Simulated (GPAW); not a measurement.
## TlBr (Pm-3m): ε∞ against the local-field cutoff

The size of the dielectric matrix of TlBr (Pm-3m) is raised step by step, on the same bands.

Symmetry: Pm-3m, No. 221, cubic system. Conventional cell: a = 3.980 Å, b = 3.980 Å, c = 3.980 Å, α = 90.00°, β = 90.00°, γ = 90.00°. Around Tl on site a lie 8 Br at 3.45 Å. Br on site b has 8 Tl at 3.45 Å as nearest neighbours.

Method: GPAW 26.7.0, PBE, RPA, k-mesh 9×9×9, Lorentzian half width 0.15 eV.

Launch of the response step: `OMP_NUM_THREADS=1 python df.py`. The series took 3.2 min in all, its band step included, on 1 thread of Arm Neoverse V1, on a shared host.

| cutoff (eV) | time of the step (s) | ε∞ |
| --- | --- | --- |
| 20 | 12 | 5.7136 |
| 40 | 12 | 5.6652 |
| 60 | 13 | 5.6233 |
| 100 | 17 | 5.6110 |
| 150 | 30 | ? |

The number of plane waves grows as cutoff^(3/2); a common extrapolation takes the result as linear in its inverse.

Working, on the rows shown:

| x = cutoff^(−3/2) (eV^−3/2) | y = ε∞ |
| --- | --- |
| 0.0111803 | 5.7136 |
| 0.00395285 | 5.6652 |
| 0.00215166 | 5.6233 |
| 0.001 | 5.611 |

Means: x̄ = 0.0045712, ȳ = 5.6533. Σ(x − x̄)(y − ȳ) = 0.0006148, Σ(x − x̄)² = 6.267e-05. Slope = 0.0006148 / 6.267e-05 = 9.81; intercept = ȳ − slope · x̄ = 5.6084. The line misses the rows shown by at most 0.018.

Task: Predict the last column of the withheld row from the fit.

Result: At x = 0.00054433 the line gives y = 5.6138. The run gave 5.6071, so the extrapolation is off by 0.0067, 6 % of the range in the table. The law describes these rows poorly: it misses even the rows shown by over a tenth of the range.

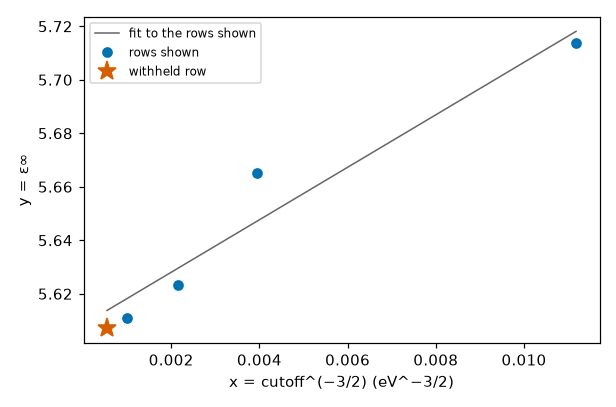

Refitted with all rows, the slope is 10.09 and the intercept 5.606. The line reaches 5.606 at infinite cutoff, 0.0 % from the last run, while the last two runs differ by 0.07 %. ε∞ moves in steps as shells of reciprocal vectors enter, so the limit is good only to about the larger of these. Excitons are left out. The values come from a sum over the points of one k-mesh and carry its error, which grows as the direct gap shrinks. Spin-orbit coupling is left out.
